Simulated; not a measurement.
# Thermal expansion of LiH

LiH in the cubic space group Fm3̄m, a = 4.007 Å. Computed with PBE phonons from Quantum ESPRESSO in the quasi-harmonic approximation.

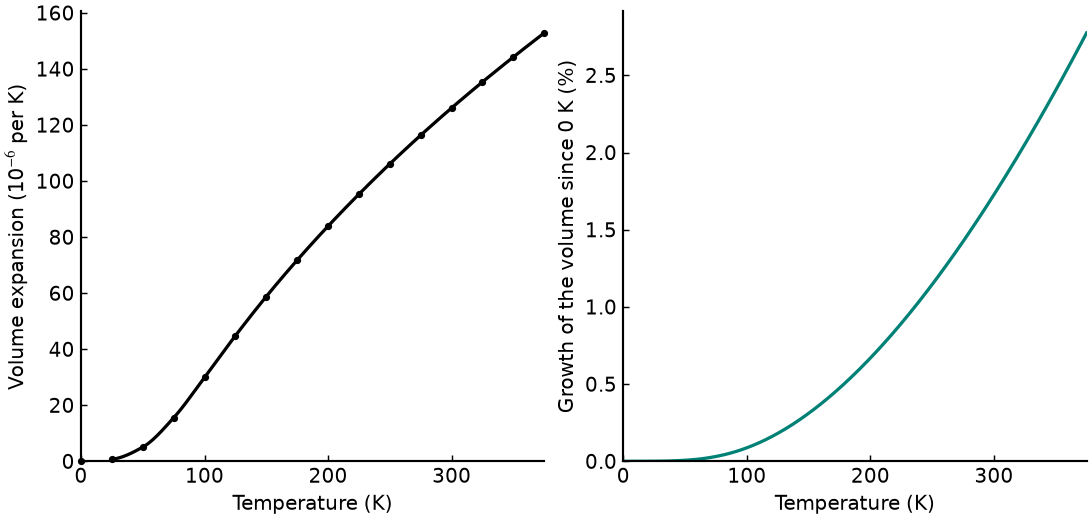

At 300 K the volume grows by 126.1 × 10⁻⁶ per kelvin, which is 42.0 × 10⁻⁶ for a length. From 0 to 375 K the volume grows by 2.77 % in all. The quasi-harmonic approximation behind this lets the phonons depend on the volume and on nothing else, which fails near melting.

Wall times in the study that this comes from, which may hold more runs than are used here (PBE, LiH, cutoff 45 Ry), on shared hosts:

| program | run | atoms | k-mesh | supercell | hardware | runs | wall time |
| --- | --- | --- | --- | --- | --- | --- | --- |
| Quantum ESPRESSO's pw.x | SCF | 2 | 8×8×8 | – | 4 MPI ranks of Arm Neoverse V2 | 1 | 0.99 s |
| Quantum ESPRESSO's pw.x | cell relaxation | 2 | 10×10×10 | – | 4 MPI ranks of Arm Neoverse V2 | 1 | 3.4 s |
| Quantum ESPRESSO's pw.x | SCF | 2 | 12×12×12 | – | 4 MPI ranks of Arm Neoverse V2 | 6 | 1.3 to 1.4 s each |
| Quantum ESPRESSO's ph.x | phonons by linear response | 2 | 12×12×12 | – | 4 MPI ranks of Arm Neoverse V2 | 6 | 7.9 to 8.5 s each |
| Quantum ESPRESSO's pw.x | SCF | 128 in the unit cell | 2×2×2 | 4×4×4 | 2 MPI ranks of Arm Neoverse V2 | 7 | 16 min each |

Each time is that of one step. Some steps read the files of earlier runs, which need not all be listed here.

[This study's Quantum ESPRESSO runs used version 7.5.]
